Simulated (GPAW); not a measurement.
## AlN: converging an optical spectrum

Aim: the k-mesh of the sum at mesh points that the static response and the spectrum of AlN need.

Method: DFT, PBE, plane-wave PAW (GPAW data sets), scalar-relativistic, RPA, optical limit, in GPAW 26.7.0.

The database entry behind the starting cell differs from later determinations by our own check (inner coordinate u about 0.002 short), so it need not match the best structure at ambient conditions.

### 1. The starting structure

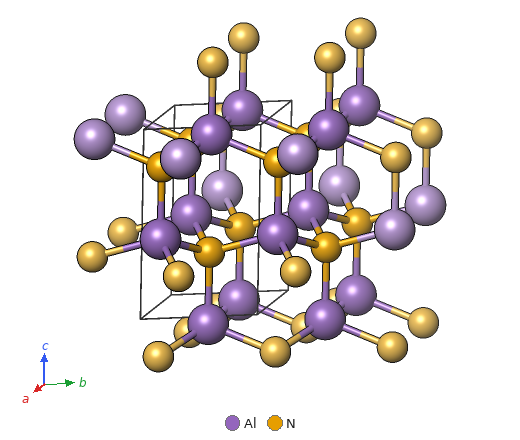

Start, viewed slightly off an axis; aluminium purple, nitrogen orange. 2×2×1 cells are drawn. Some periodic images of atoms are drawn too.

### 2. Ground state

First the ground state: is it a metal or has it a gap?

gs.py

```python
from ase import Atoms
from ase.dft.bandgap import bandgap
from gpaw import GPAW, PW, FermiDirac

atoms = Atoms(['Al', 'Al', 'N', 'N'],
              cell=[[3.113000000011, 0.000000000000, 0.000000000000],
                    [-1.556500000006, 2.695937081990, 0.000000000000],
                    [0.000000000000, 0.000000000000, 4.981000000000]],
              scaled_positions=[[0.666666666667, 0.333333333333, 0.500000000000],
                                [0.333333333333, 0.666666666667, 0.000000000000],
                                [0.666666666667, 0.333333333333, 0.880000000000],
                                [0.333333333333, 0.666666666667, 0.380000000000]],
              pbc=[True, True, True])
atoms.calc = GPAW(mode=PW(550), xc='PBE', kpts={'size': (9, 9, 5), 'gamma': True},
                  occupations=FermiDirac(0.05), maxiter=150, txt='gs.txt')
print('energy (eV)', atoms.get_potential_energy())
print('Fermi level (eV)', atoms.calc.get_fermi_level())
print('valence electrons', atoms.calc.get_number_of_electrons())
print('gap (eV)', bandgap(atoms.calc, output=None)[0])
print('direct gap (eV)', bandgap(atoms.calc, direct=True, output=None)[0])
atoms.calc.write('gs.gpw')
```

The run is started by

```console
$ OMP_NUM_THREADS=1 python gs.py
```

Numbers of over 12 decimals in the logs are rounded to 6 here.

What it wrote:

```text
__  _  _
 | _ |_)|_||  |
 |__||  | ||/\| - 26.7.0

Versions:
  Python: 3.12.14
  ASE:    3.29.0
  Numpy:  2.5.5
  Scipy:  1.18.1
  Libxc:  7.0.0

Input parameters:
  mode=PW(ecut=550.0),
  kpts=MonkhorstPack(size=(9, 9, 5), gamma=True),
  maxiter=150,
  occupations=Occupations(name='fermi-dirac', width=0.05, fixmagmom=False),
  xc=XC(name='PBE')

Diagonalizing LCAO Hamiltonian
Converting LCAO to pw mode

           N

[...]
|          1 |        -6.925 |     2.000 |
|          2 |         0.158 |     2.000 |
[...]
|         12 |        17.299 |     0.000 |
|         13 |        19.292 |     0.000 |

Gap: 4.173 eV
Transition (v -> c):
  (s=0, k=0, n=7, [0.00, 0.00, 0.00]) -> (s=0, k=0, n=8, [0.00, 0.00, 0.00])
No difference between direct/indirect transitions

--- standard output ---
energy (eV) -29.055478
Fermi level (eV) 7.089556
valence electrons 16.0
gap (eV) 4.172592
direct gap (eV) 4.172592
[key lines of the parts left out:]
Converged in 8 steps
Free energy:     -29.055478
dipole moment: (0.000002, -0.000003, -6.809700)  # |e|*Ang
```

Elapsed: 14 s, on 1 thread of Arm Neoverse V2, shared host; peak memory 0.16 GiB.

There is a gap, 4.17 eV on this mesh (points off the mesh can give less), so no carriers' term is needed.

### 3. Bands for the response

At the fixed density, many empty bands are solved on the mesh of the response, since the spectrum sums over them.

nscf.py

```python
from ase.dft.bandgap import bandgap
from gpaw import GPAW, FermiDirac

calc = GPAW('gs.gpw').fixed_density(kpts={'size': (12, 12, 7), 'gamma': True}, nbands=39, convergence={'bands': 33},
                                    occupations=FermiDirac(0.001), txt='nscf.txt')
print('gap (eV)', bandgap(calc, output=None)[0])
print('direct gap (eV)', bandgap(calc, direct=True, output=None)[0])
print('top band over the Fermi level (eV)', min(calc.get_eigenvalues(kpt=k)[32] for k in range(len(calc.get_ibz_k_points()))) - calc.get_fermi_level())
calc.write('full.gpw', mode='all')
```

The run is started by

```console
$ OMP_NUM_THREADS=1 python nscf.py
```

What it wrote:

```text
Diagonalizing LCAO Hamiltonian
Converting LCAO to pw mode
convergence criteria:
- Maximum integral of absolute [eigenst]ate change: 4e-08 eV^2 / valence electron
maximum number of iterations: 150

SCF iterations
|iter     |      energy | eigst |  dens |
|iter:   1||             | +3.36 |       |
|iter:   2||             | +1.85 |       |
|iter:   3||             | +0.75 |       |
[...]
|iter:  11||             | -6.22 |       |
|iter:  12||             | -6.92 |       |
|iter:  13||             | -7.49c|       |
SCF steps: 13
  __  _  _
 | _ |_)|_||  |
 |__||  | ||/\| - 26.7.0

Versions:
  Python: 3.12.14
  ASE:    3.29.0
  Numpy:  2.5.5
  Scipy:  1.18.1
  Libxc:  7.0.0

Input parameters:
  mode=PW(ecut=550.0),
  convergence={'bands': 33},
  gpts=array([18, 18, 27]),
  kpts=MonkhorstPack(size=(12, 12, 7), gamma=True),
  maxiter=150,
  nbands=39,
  occupations=Occupations(name='fermi-dirac', width=0.001, fixmagmom=False),
  parallel={},
  xc=XC(name='PBE')

--- standard output ---
gap (eV) 4.172592
direct gap (eV) 4.172592
top band over the Fermi level (eV) 30.620178
```

Wall time 1.9 min (1 thread); peak memory 0.26 GiB.

### 4. Dielectric function, RPA

Transitions between filled and empty bands, summed over the zone, give the optical response, so mesh, band count and broadening shape it.

The induced potential is part of this response.

df.py

```python
from gpaw.response.df import DielectricFunction

df = DielectricFunction('full.gpw', frequencies={'type': 'nonlinear', 'domega0': 0.03, 'omega2': 8},
                        ecut=70,
                        eta=0.12,
                        nbands=33,
                        txt='df.txt')
for direction in ['x', 'z']:
    df.get_dielectric_function(xc='RPA', direction=direction, filename=f'df_{direction}.csv')
```

The run is started by

```console
$ OMP_NUM_THREADS=1 python df.py
```

What it wrote:

```text
Using integrator: PointIntegrator
NonLinearFrequencyDescriptor(from 0.000 to 50.231 eV, 466 points)
Nonperiodic BCs:  [False False False]
Using integrator: PointIntegrator
NonLinearFrequencyDescriptor(from 0.000 to 50.231 eV, 466 points)
Nonperiodic BCs:  [False False False]

Calculating chi0 body with:
    Ground state adapter containing:
    Number of spins: 1
    Number of kpoints: 1008
    Number of irreducible kpoints: 112
    Number of completely occupied states: 8
    Number of partially occupied states: 8

    Linear response parametrization:
    q_c: [0.0, 0.0, 0.0]
[...]
Calculating chi0 optical extensions with:
    Ground state adapter containing:
    Number of spins: 1
    Number of kpoints: 1008
    Number of irreducible kpoints: 112
    Number of completely occupied states: 8
    Number of partially occupied states: 8

    Linear response parametrization:
    Number of frequency points: 466
    Planewave cutoff: 70.0
    Number of bands: 33
    Number of planewaves: 55
    Broadening (eta): 0.12
Integrating chi0 head and wings.

Symmetries of q_c:
    Direct symmetries (Uq -> q): 6
    Indirect symmetries (TUq -> q): 6
In total 12 allowed symmetries.

112 groups of equivalent kpoints. 88.888889% reduction.

Integral kind: spectral function wings
```

Wall time 12 s (1 thread); peak memory 0.27 GiB.

The Im ε has structure finer than the step of the table below, so its rows give means over 1 eV, whole bins alone (the curve runs from 0 to 14.0 eV). Peaks (eV: height): E ∥ x 8.0: 8.45, 8.6: 6.49; E ∥ z 6.7: 8.88, 8.8: 4.65, 9.7: 5.68, 11.9: 5.23.

Values under the direct gap are tails of Lorentzian lines. The Im ε by photon energy; means over each step:

| photon energy (eV) | E ∥ x | E ∥ z |
| --- | --- | --- |
| 1 | 0.0112 | 0.0133 |
| 2 | 0.0255 | 0.0308 |
| 3 | 0.0499 | 0.0627 |
| 4 | 0.173 | 0.258 |
| 5 | 0.851 | 1.09 |
| 6 | 2.34 | 3.99 |
| 7 | 5.69 | 7.94 |
| 8 | 6.97 | 5.11 |
| 9 | 5.16 | 4.04 |
| 10 | 3.72 | 4.71 |
| 11 | 3.83 | 3.36 |
| 12 | 3.99 | 4.50 |
| 13 | 4.05 | 3.94 |

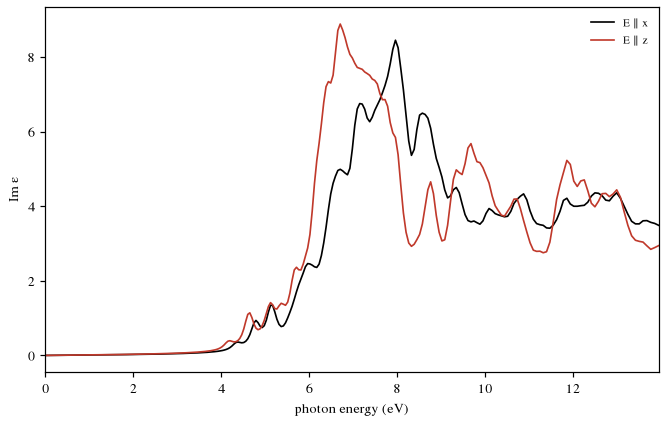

Im ε against photon energy.

### 5. K-mesh of the sum at mesh points

A plain sum over mesh points converges slowly, because sharp features of the joint density of states are sampled at few places.

Changes to df.py since step 4:

```diff
@@ -7,3 +7,3 @@
                         txt='df.txt')
-for direction in ['x', 'z']:
+for direction in ['x']:
     df.get_dielectric_function(xc='RPA', direction=direction, filename=f'df_{direction}.csv')
```

Each run of this series follows a band step on its own mesh, and only the first axis is run.

| k-mesh of the sum at mesh points | electronic dielectric constant ε∞ along x | against the last (%) | curve against the last (%) | time | memory (GiB) |
| --- | --- | --- | --- | --- | --- |
| 6×6×3 | 4.293 | +1.30 | 18.3 | 22 s | 0.26 |
| 6×6×4 | 4.294 | +1.32 | 16.1 | 33 s | 0.26 |
| 9×9×4 | 4.241 | +0.08 | 8.5 | 53 s | 0.26 |
| 9×9×5 | 4.24 | +0.06 | 10.8 | 58 s | 0.26 |
| 12×12×6 | 4.238 | +0.00 | 8.3 | 2 min | 0.27 |
| 12×12×7 | 4.238 | +0.00 | 7.6 | 2.1 min | 0.27 |
| 15×15×8 | 4.237 | +0.00 | 0.0 | 3.7 min | 0.28 |

The curve's departure is the area between Im ε of a run and of the last, over the area under the last, as far as both reach. Times are for 1 thread of Arm Neoverse V2, shared host, the bands' step included.

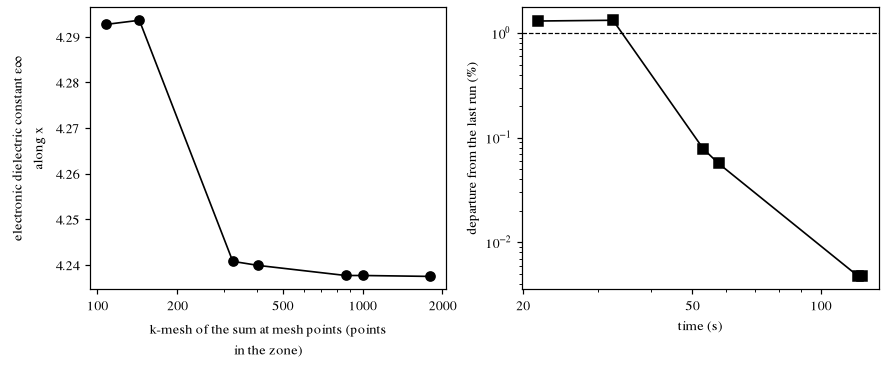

The result against the k-mesh of the sum at mesh points, and its departure from the last run against time; the dashed line marks 1 %.

The Im ε has structure finer than the step of the table below, so its rows give means over 0.5 eV, whole bins alone (the curve runs from 0 to 14.0 eV). Peaks (eV: height): 6×6×3 6.02: 4.29, 7.55: 8.81, 8.03: 10.1, 8.52: 6.62, 9.96: 5.30, 13.17: 5.16, 13.77: 5.02; 9×9×5 7.44: 8.62, 8.27: 7.56, 9.02: 6.33, 10.24: 4.24, 12.75: 4.36; 15×15×8 7.79: 7.93.

The runs together. Im ε against photon energy; means over each step:

| photon energy (eV) | 6×6×3 | 9×9×5 | 15×15×8 |
| --- | --- | --- | --- |
| 0.5 | 0.00574 | 0.00542 | 0.00539 |
| 1.0 | 0.0119 | 0.0112 | 0.0111 |
| 1.5 | 0.0189 | 0.0176 | 0.0175 |
| 2.0 | 0.0275 | 0.0254 | 0.0252 |
| 2.5 | 0.0391 | 0.0354 | 0.0350 |
| 3.0 | 0.0572 | 0.0496 | 0.0488 |
| 3.5 | 0.0962 | 0.0743 | 0.0714 |
| 4.0 | 0.368 | 0.174 | 0.132 |
| 4.5 | 0.967 | 0.410 | 0.460 |
| 5.0 | 0.313 | 0.974 | 0.877 |
| 5.5 | 1.19 | 1.34 | 1.31 |
| 6.0 | 3.17 | 2.06 | 2.28 |
| 6.5 | 3.86 | 4.25 | 4.06 |
| 7.0 | 5.30 | 5.29 | 5.57 |
| 7.5 | 7.82 | 7.45 | 7.06 |
| 8.0 | 7.92 | 7.03 | 7.18 |
| 8.5 | 5.52 | 5.72 | 6.27 |
| 9.0 | 4.16 | 5.66 | 4.94 |
| 9.5 | 3.39 | 3.74 | 4.11 |
| 10.0 | 4.77 | 3.96 | 3.65 |
| 10.5 | 3.48 | 3.72 | 3.87 |
| 11.0 | 4.08 | 3.87 | 3.91 |
| 11.5 | 3.75 | 3.59 | 3.59 |
| 12.0 | 3.67 | 4.11 | 4.05 |
| 12.5 | 4.20 | 4.24 | 4.24 |
| 13.0 | 4.43 | 4.04 | 4.12 |
| 13.5 | 4.21 | 3.61 | 3.72 |

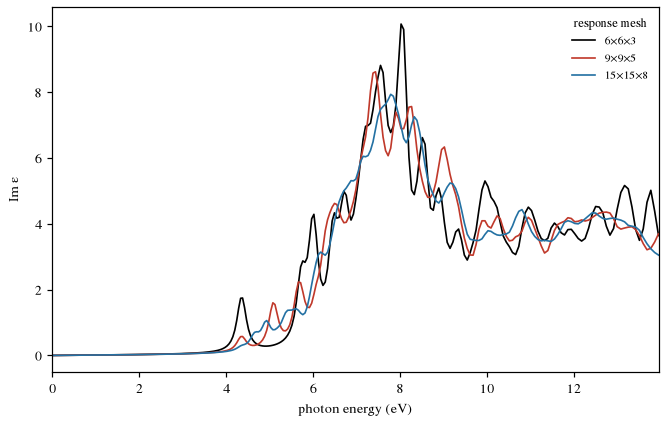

Im ε against photon energy.

From 9×9×4 on, the result stays within 1 % of the last run, at 24 % of its time. The curve still moves by 8 % between the last two runs.

### 6. What came out

| Item | Value |
| --- | --- |
| k-mesh of the sum at mesh points | 9×9×4 (4.241, 53 s) |

What this shows: Settings that hold the static response within 1 %: k-mesh of the sum at mesh points: 9×9×4. The cheapest run is off by 1.3 %. The other settings weren't varied here. Convergence concerns the numerics only. Excitons and phonon-assisted transitions are missing; PBE gaps are as a rule too small, which pulls the onset down and ε∞ up. The sum runs over mesh points, so small or evenly spaced maxima can still be ripples of the mesh.

[Machine, clock and banner lines and Python warnings are left out of the logs.]

[Logs are printed without paths, hosts, clocks, repeated set-up lines and the standing remarks that a program may print on its own settings, such as how far it seeks lower states.]

[Hosts, paths, dates, database ids (printed as entryN), source tags and the programs' standing remarks are cut or masked in the printed files.]
